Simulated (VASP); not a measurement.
# Band structure of GaP

GaP in the hexagonal space group P6₃mc, a = 3.842 Å and c = 6.333 Å. The bands below were taken from an LDA calculation by VASP (a plane-wave cutoff of 430 eV and 6 × 6 × 4 k-points). Dots are the computed points. Zero is the top of the valence band.

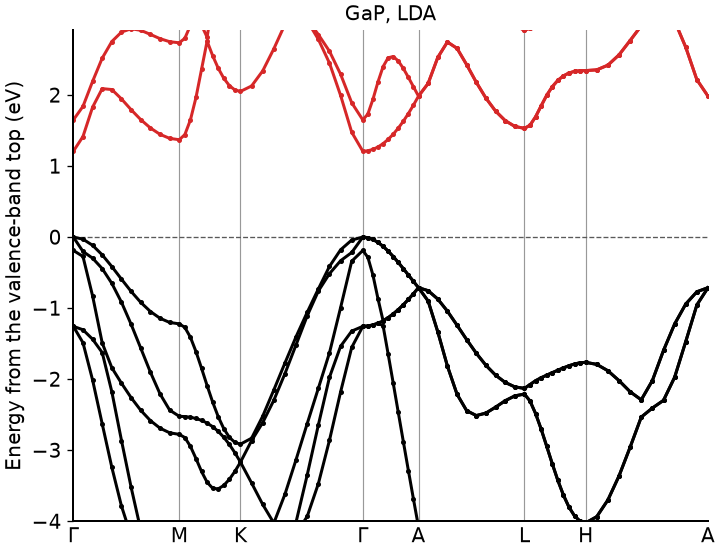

Both band edges lie at Γ on this path. The smallest gap on the path, 1.21 eV, is a vertical one to within 0.01 eV. Gaps from LDA tend to fall short of measured ones, often by a third or more.

The run (VASP, SCF and bands, LDA, GaP, 4 atoms, k-mesh 6×6×4, cutoff 430 eV) took 16 s on 8 MPI ranks of Intel Xeon 6975P-C (Granite Rapids), shared host.
